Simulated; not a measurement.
# BAs: vibrational heat capacity

BAs (space group F4̄3m, No. 216), a = 4.732 Å. The phonons behind the curve were computed with LDA from displaced atoms in supercells that cover a 6 × 6 × 6 mesh of wavevectors (a plane-wave cutoff of 420 eV and 6 × 6 × 6 k-points for the unit cell), at the computed lattice constants.

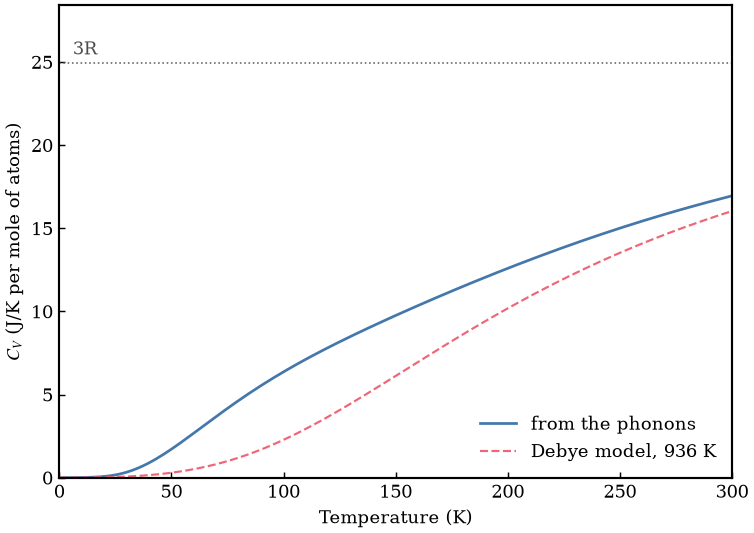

At 300 K the heat capacity is 17.0 J/K per mole of atoms, 68 % of the classical 3R = 24.9. Half of 3R is reached at 198 K. The highest phonon frequency is 741 cm⁻¹, which corresponds to 1066 K: far below that temperature the stiffest modes are hardly excited. The dashed line is a Debye model with 936 K, taken from the second moment of the spectrum. It departs most near 112 K, where it is 4.2 J/K lower than the sum over the computed modes. The calculation is harmonic and at constant volume, so a measured heat capacity at constant pressure lies somewhat higher at high temperature.

Run time: 18 min on 8 threads of Arm Neoverse V1, shared host (finite-displacement phonons and thermal conductivity, LDA, BAs, 2 atoms in the unit cell, k-mesh 6×6×6, cutoff 420 eV, q-mesh 6×6×6, third-order supercell 3×3×3, dense mesh 23×23×23).
